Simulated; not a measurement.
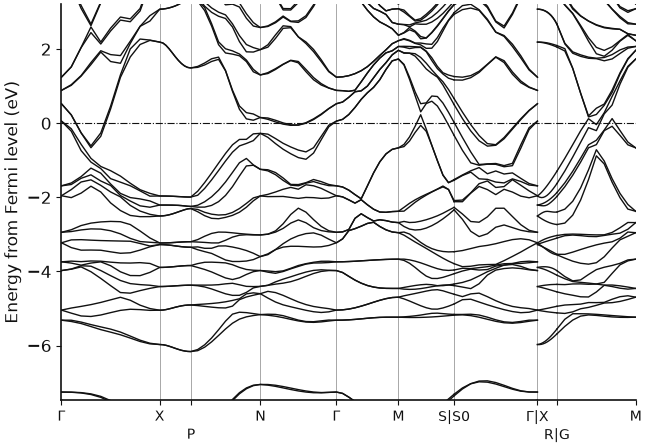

Band structure. Energies are counted from the Fermi level.

### What lattice type does the k path imply?

A body-centred tetragonal lattice: the path Γ–X–P–N–Γ–M–S|S0–Γ|X–R|G–M runs through the special points of its Brillouin zone.

System: SrGe3Pt, space group I4mm (No. 107), 5 atoms in the cell, SrGe3Pt type.

```yaml
crystal:
  lattice:
    - [-2.25660, 2.25660, 5.06081]
    - [2.25660, -2.25660, 5.06081]
    - [2.25660, 2.25660, -5.06081]
  atoms:
    - { symbol: Ge, position: [0.25566, 0.75566, 0.50000] }
    - { symbol: Ge, position: [0.75566, 0.25566, 0.50000] }
    - { symbol: Ge, position: [0.40158, 0.40158, 0.00000] }
    - { symbol: Pt, position: [0.64660, 0.64660, 0.00000] }
    - { symbol: Sr, position: [0.00049, 0.00049, 0.00000] }
```

Method: DFT PBE, spin-orbit coupling, plane waves, PAW, 8×8×8 k mesh, Gaussian smearing of 0.05 eV.

### Does this material conduct, going by its bands?

A metal: 5 spinor bands cross the Fermi level along this path (the two partners of a degenerate pair count as two).

### Which levels at M lie nearest to the Fermi level?

At M the nearest levels lie 0.66 eV below and 1.73 eV above the Fermi level.

Timing: a run of the PBE single point with spin-orbit coupling behind this (5 atoms in its input) took 1.8 min (wall time) on 8 threads of Arm Neoverse V1, with a peak memory of 2.1 GiB. The command was `dft run input.yaml --threads 8 --pin off --max-ram 15360MiB --backend cpu --events-out ev --progress --plain --runs-dir out`. The host was shared, and the program was a development build.
